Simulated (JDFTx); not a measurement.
Tune calculation, with input and output: MoSi$_{2}$

MoSi$_{2}$ (I4/mmm, 3 atoms in the cell), computed with Kohn-Sham DFT of a periodic cell, PBE, PseudoDojo-SR-PBE-0.5-standard, no spin polarisation (JDFTx 1.7.0 (patched build)).

The structure derives from an entry of the Crystallography Open Database.

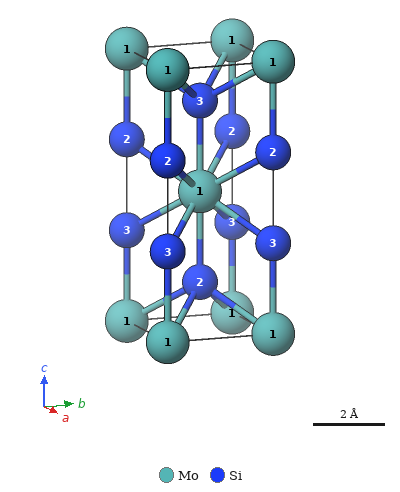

Figure 1. The structure as given in the input (ball-and-stick view of the cell 2 times as large as that of the calculation, set on its symmetry axes, seen slightly off an axis; atoms are numbered from 1 in the order of the input).

### The input
```
lattice \
   -3.0235617994     3.0235617994     3.0235617994 \
    3.0235617994    -3.0235617994     3.0235617994 \
    7.4275685328     7.4275685328    -7.4275685328
coords-type Lattice
ion Mo     0.0000000000     0.0000000000     0.0000000000 1
ion Si     0.6670000000     0.6670000000     0.0000000000 1
ion Si     0.3330000000     0.3330000000     0.0000000000 1

ion-species pseudo/Mo.upf
ion-species pseudo/Si.upf
elec-cutoff 40 320
elec-ex-corr gga-PBE
kpoint-folding 8 8 8
elec-smearing Fermi 0.0018374661
elec-n-bands 17
electronic-SCF nIterations 100 energyDiffThreshold 1e-09 qKerker 1.5
electronic-minimize nIterations 30 energyDiffThreshold 1e-7
forces-output-coords Cartesian

dump-name run.$VAR
dump End Ecomponents EigStats BandEigs Kpoints Forces Stress
```

Machine: 8 threads of Arm Neoverse N1, 90 GiB of memory available, host not shared.

Run as:
```bash
jdftx -c 8 -i Si2Mo.in -o Si2Mo.out
```

### The program's output
```
*************** JDFTx 1.7.0 (patched build) ***************

Input parsed successfully to the following command list (including defaults):
[... the input with its defaults ...]

---------- Setting up symmetries ----------

Non-trivial transmission matrix:
[   1   0   0  ]
[   0   1   0  ]
[   1   1   1  ]
with reduced lattice vectors:
[      0.000000      6.047124      3.023562  ]
[      6.047124     -0.000000      3.023562  ]
[      0.000000      0.000000     -7.427569  ]

Found 16 point-group symmetries of the bravais lattice
Found 16 space-group symmetries with basis
Applied RMS atom displacement 0 bohrs to make symmetries exact.

---------- Initializing the Grid ----------
R =
[     -3.02356      3.02356      3.02356  ]
[      3.02356     -3.02356      3.02356  ]
[      7.42757      7.42757     -7.42757  ]
unit cell volume = 271.609
G =
[ -3.3388e-17    1.03904   0.422964  ]
[    1.03904 -3.3388e-17   0.422964  ]
[    1.03904    1.03904 6.90898e-18  ]
Minimum fftbox size, Smin = [  72  72  72  ]
Chosen fftbox size, S = [  72  72  72  ]

---------- Initializing tighter grid for wavefunction operations ----------
R =
[     -3.02356      3.02356      3.02356  ]
[      3.02356     -3.02356      3.02356  ]
[      7.42757      7.42757     -7.42757  ]
unit cell volume = 271.609
G =
[ -3.3388e-17    1.03904   0.422964  ]
[    1.03904 -3.3388e-17   0.422964  ]
[    1.03904    1.03904 6.90898e-18  ]
Minimum fftbox size, Smin = [  52  52  52  ]
Chosen fftbox size, S = [  54  54  54  ]

---------- Exchange Correlation functional ----------
Initalized PBE GGA exchange.
Initalized PBE GGA correlation.

---------- Setting up pseudopotentials ----------
Width of ionic core gaussian charges (only for fluid interactions / plotting) set to 0

Reading pseudopotential file 'pseudo/Mo.upf':
  'Mo' pseudopotential, 'PBE' functional
  Generated using ONCVPSP code by D. R. Hamann
  14 valence electrons, 4 orbitals, 6 projectors, 1001 radial grid points, with lMax = 2
    4S    l: 0   occupation:  2.0   eigenvalue: -2.364714
    4P    l: 1   occupation:  6.0   eigenvalue: -1.414320
    4D    l: 2   occupation:  5.0   eigenvalue: -0.137921
    5S    l: 0   occupation:  1.0   eigenvalue: -0.150182
  Core radius for overlap checks: 1.35 bohrs.

Reading pseudopotential file 'pseudo/Si.upf':
  'Si' pseudopotential, 'PBE' functional
  Generated using ONCVPSP code by D. R. Hamann
  4 valence electrons, 2 orbitals, 6 projectors, 1001 radial grid points, with lMax = 2
    3S    l: 0   occupation:  2.0   eigenvalue: -0.397365
    3P    l: 1   occupation:  2.0   eigenvalue: -0.149981
  Core radius for overlap checks: 1.86 bohrs.

Initialized 2 species with 3 total atoms.

Folded 1 k-points by 8x8x8 to 512 k-points.

---------- Setting up k-points, bands, fillings ----------
Reduced to 59 k-points under symmetry.
Computing the number of bands and number of electrons
Calculating initial fillings.
nElectrons:  22.000000   nBands: 17   nStates: 59

----- Setting up reduced wavefunction bases (one per k-point) -----
average nbasis = 3281.939 , ideal nbasis = 3281.923

---------- Setting up ewald sum ----------
Optimum gaussian width for ewald sums = 2.200300 bohr.
Real space sum over 1573 unit cells with max indices [  5  5  6  ]
Reciprocal space sum over 3375 terms with max indices [  7  7  7  ]

---------- Allocating electronic variables ----------
Initializing wave functions:  linear combination of atomic orbitals
Mo pseudo-atom occupations:   s ( 2 2 )  p ( 6 )  d ( 4 )
Si pseudo-atom occupations:   s ( 2 )  p ( 2 )
	FillingsUpdate:  mu: +0.700323368  nElectrons: 22.000000
LCAOMinimize: Iter:   0  F: -75.9605723588097845  |grad|_K:  1.113e-02  alpha:  1.000e+00
	FillingsUpdate:  mu: +0.582040046  nElectrons: 22.000000
LCAOMinimize: Iter:   1  F: -76.2670175009708942  |grad|_K:  3.072e-03  alpha:  3.074e-01  linmin:  3.192e-01  cgtest: -9.804e-01
LCAOMinimize: 	Bad step direction: g.d > 0.
[... 12 lines of inner loops ...]
LCAOMinimize: Iter:   6  F: -76.2912681541832711  |grad|_K:  9.733e-07  alpha:  7.636e-01  linmin: -2.198e-04  cgtest:  1.068e-02
	FillingsUpdate:  mu: +0.618794383  nElectrons: 22.000000
LCAOMinimize: Iter:   7  F: -76.2912681590480304  |grad|_K:  5.152e-07  alpha:  4.821e-01  linmin: -1.133e-05  cgtest: -7.023e-04
LCAOMinimize: Converged (|Delta F|<1.000000e-06 for 2 iters).

-------- Electronic minimization -----------
Will mix electronic density at each iteration.
	FillingsUpdate:  mu: +0.618794383  nElectrons: 22.000000
	FillingsUpdate:  mu: +0.602380334  nElectrons: 22.000000
SCF: Cycle:  0   F: -76.424128491349620   dF: -1.329e-01   |Residual|: 9.791e-02   |deigs|: 2.961e-02
	FillingsUpdate:  mu: +0.593140155  nElectrons: 22.000000
SCF: Cycle:  1   F: -76.440319625691401   dF: -1.619e-02   |Residual|: 4.796e-02   |deigs|: 1.482e-02
	FillingsUpdate:  mu: +0.588686584  nElectrons: 22.000000
SCF: Cycle:  2   F: -76.441820712428495   dF: -1.501e-03   |Residual|: 2.036e-02   |deigs|: 7.678e-03
	FillingsUpdate:  mu: +0.589789037  nElectrons: 22.000000
SCF: Cycle:  3   F: -76.441992694798813   dF: -1.720e-04   |Residual|: 9.640e-03   |deigs|: 2.478e-03
	FillingsUpdate:  mu: +0.588275645  nElectrons: 22.000000
SCF: Cycle:  4   F: -76.442123548146014   dF: -1.309e-04   |Residual|: 3.718e-03   |deigs|: 2.700e-03
	FillingsUpdate:  mu: +0.588698731  nElectrons: 22.000000
SCF: Cycle:  5   F: -76.442154155043227   dF: -3.061e-05   |Residual|: 4.113e-04   |deigs|: 7.424e-04
	FillingsUpdate:  mu: +0.588640129  nElectrons: 22.000000
SCF: Cycle:  6   F: -76.442154249560559   dF: -9.452e-08   |Residual|: 3.416e-04   |deigs|: 1.135e-04
	FillingsUpdate:  mu: +0.588666673  nElectrons: 22.000000
SCF: Cycle:  7   F: -76.442154475723413   dF: -2.262e-07   |Residual|: 3.957e-05   |deigs|: 3.945e-04
	FillingsUpdate:  mu: +0.588671332  nElectrons: 22.000000
SCF: Cycle:  8   F: -76.442154481971286   dF: -6.248e-09   |Residual|: 4.319e-05   |deigs|: 2.510e-04
	FillingsUpdate:  mu: +0.588667594  nElectrons: 22.000000
SCF: Cycle:  9   F: -76.442154489032433   dF: -7.061e-09   |Residual|: 1.683e-05   |deigs|: 2.041e-04
	FillingsUpdate:  mu: +0.588665541  nElectrons: 22.000000
SCF: Cycle: 10   F: -76.442154490263860   dF: -1.231e-09   |Residual|: 3.930e-06   |deigs|: 2.005e-04
	FillingsUpdate:  mu: +0.588665253  nElectrons: 22.000000
SCF: Cycle: 11   F: -76.442154490558849   dF: -2.950e-10   |Residual|: 1.973e-06   |deigs|: 1.172e-04
	FillingsUpdate:  mu: +0.588665422  nElectrons: 22.000000
SCF: Cycle: 12   F: -76.442154490699977   dF: -1.411e-10   |Residual|: 8.482e-07   |deigs|: 1.073e-04
SCF: Converged (|Delta E|<1.000000e-09 for 2 iters).

Setting wave functions to eigenvectors of Hamiltonian

# Stress tensor in Cartesian coordinates [Eh/a0^3]:
[ -9.55734e-05            0            0  ]
[            0 -9.55734e-05            0  ]
[            0            0  -4.3752e-05  ]

# Ionic positions in lattice coordinates:
ion Mo   0.000000000000000   0.000000000000000   0.000000000000000 1
ion Si   0.667000000000000   0.667000000000000   0.000000000000000 1
ion Si   0.333000000000000   0.333000000000000   0.000000000000000 1

# Forces in Cartesian coordinates:
force Mo   0.000000000000000  -0.000000000000000   0.000000000000000 1
force Si  -0.000000000000000   0.000000000000000  -0.006033755943395 1
force Si  -0.000000000000000  -0.000000000000000   0.006033755943395 1

# Energy components:
   Eewald =      -62.7502804585528366
       EH =       15.0113606695792026
     Eloc =      -52.8336571635508392
      Enl =        9.6626612758621029
      Exc =      -13.5872830761428531
 Exc_core =        2.3534656946737149
       KE =       25.7016401801862067
-------------------------------------
     Etot =      -76.4420928779452993
       TS =        0.0000616127546778
-------------------------------------
        F =      -76.4421544906999770

IonicMinimize: Iter:   0  F: -76.442154490699977  |grad|_K:  2.844e-03
IonicMinimize: None of the convergence criteria satisfied after 0 iterations.

#--- Lowdin population analysis ---
# oxidation-state Mo -0.116
# oxidation-state Si +0.156 +0.156

Dumping 'run.eigStats' ...
	eMin: -1.641017 at state 0 ( [ +0.000000 +0.000000 +0.000000 ] spin 0 )
	HOMO: +0.582522 at state 46 ( [ +0.250000 +0.375000 -0.375000 ] spin 0 )
	mu  : +0.588665
	LUMO: +0.589923 at state 55 ( [ +0.375000 +0.500000 +0.500000 ] spin 0 )
	eMax: +0.901550 at state 58 ( [ +0.500000 +0.500000 +0.500000 ] spin 0 )
	HOMO-LUMO gap: +0.007401
	Optical gap  : +0.013876 at state 55 ( [ +0.375000 +0.500000 +0.500000 ] spin 0 )
Done!
```

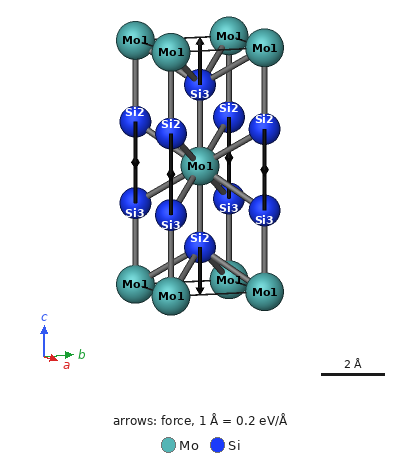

Figure 2. Forces on the atoms as black arrows (ball-and-stick view of the cell 2 times as large as that of the calculation, set on its symmetry axes, seen slightly off an axis; atoms are numbered from 1 in the order of the input). The largest act on Si2, Si3 (0.31 eV/Å). The geometry is not a stationary point of this energy.

### Summary

```json
{"quantity": "outcome", "value": "converged"}
{"quantity": "space group (tolerance 0.01 Å)", "value": "I4/mmm (139)"}
{"quantity": "electrons treated", "value": "22"}
{"quantity": "free energy", "value": "−2080.0970 eV"}
{"quantity": "Fermi energy", "value": "16.018 eV"}
{"quantity": "gap on the k-point mesh", "value": "none (metallic)"}
{"quantity": "pressure", "value": "2.30 GPa"}
{"quantity": "largest force (length of the vector)", "value": "0.310 eV/Å"}
{"quantity": "wall time", "value": "3.2 min (CPU time 12 min)"}
{"quantity": "peak memory", "value": "0.3 GiB"}
```

### Remarks

Points of doubt noted for this run: coarse mesh.
